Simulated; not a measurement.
**CuSi4 (charge +1): single-point calculation**

System: CuSi4, charge +1, multiplicity 3.
Method: UKS wB97X-V/def2-mTZVP.

The geometry comes from this level: PBE-D4/def2-SVP.

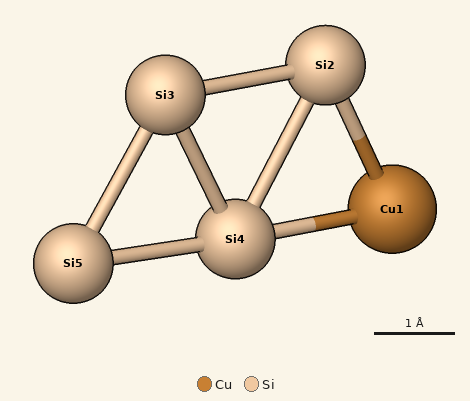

The input geometry (ball-and-stick view, seen at a tilt; atoms are numbered from 1 in the order of the input). Sticks mark near contacts.

Summary:

- outcome: converged
- total energy: −76130.9692 eV
- ⟨S²⟩: 2.100
- SCF solution under orbital rotations: stable
- hardware: 4 threads of Arm Neoverse V2, 23 GiB of memory available, shared host
- wall time: 23 s (CPU time 88 s)
- peak memory: 0.71 GiB

The input:
```yaml
crystal:
  periodic: [false, false, false]
  atoms:
    - {symbol: Cu, position_ang: [-1.464972, -0.817502, 1.709301]}
    - {symbol: Si, position_ang: [-0.637674, -1.604357, -0.332925]}
    - {symbol: Si, position_ang: [0.794184, -0.172073, -1.446351]}
    - {symbol: Si, position_ang: [-0.059495, 0.592913, 0.625135]}
    - {symbol: Si, position_ang: [1.367957, 2.001019, -0.555150]}
basis:
  gaussian: {orbitals: def2-mTZVP}
total_charge: 1
magnetization: {spin_polarized: true, initial_magnetization: 2}
hamiltonian: {xc: {name: wB97X-V}}
scf: {lower_state_search: light}
```

Command:
```bash
dft run in.yaml --threads 4 --pin off --events-out ev --progress --plain --max-ram 4787MiB
```

The program's output:
```
Functional definition: wB97X-V
  name "wB97X-V"
  cite "Mardirossian & Head-Gordon, Phys. Chem. Chem. Phys. 16, 9904 (2014) doi:10.1039/C3CP54374A"
  cite "Becke, J. Chem. Phys. 107, 8554 (1997) doi:10.1063/1.475007"
  cite "Vydrov & Van Voorhis, J. Chem. Phys. 133, 244103 (2010) doi:10.1063/1.3521275"
  parameter omega = 0.3/bohr
  parameter cx = 0.167
  parameter cx1 = 0.603
  parameter cx2 = 1.194
  parameter css0 = 0.556
  parameter css1 = -0.257
  parameter cos0 = 1.219
  parameter cos1 = -1.850
  parameter b = 6.0
  parameter c = 0.01
  exchange = spin_sum(e_x_unif_sr(omega)*poly(b97_u_x, 1 - cx, cx1, cx2)) + cx*exact_x_sr(omega) + exact_x_lr(omega)
  correlation = spin_sum(e_c_pw_same_spin*poly(b97_u_same, css0, css1))
      + integral(e_c_pw_opposite_spin*poly(b97_u_opposite, cos0, cos1)) + vv10(b, c)
1091 factors; integrals over basis functions are off by at most 5.9e-4 eV
326 factors; integrals over basis functions are off by at most 6.5e-6 eV
mean field evaluation 1: about -76111.2784 eV, gradient 9.6e1 eV
mean field evaluation 2: about -74910.0357 eV, gradient 4.0e2 eV
mean field evaluation 4: about -76126.1407 eV, gradient 4.6e1 eV
mean field evaluation 8: about -76130.9086 eV, gradient 6.2e-1 eV
mean field evaluation 16: about -76130.9691 eV, gradient 1.9e-2 eV
mean field evaluation 32: about -76130.9692 eV, gradient 1.1e-4 eV
mean field -76130.96921062 eV, -2797.7615150659 hartree, gradient 3.1e-5 eV, S^2 2.100314; 6 other end points of the search recorded, 0 dependent functions left out
reference -76130.96920981 eV, -2797.7615150362 hartree; 43, 41 occupied and 78, 80 virtual orbitals, 1091 factors
Total energy: -76130.96920981 eV, -2797.7615150362 hartree
```
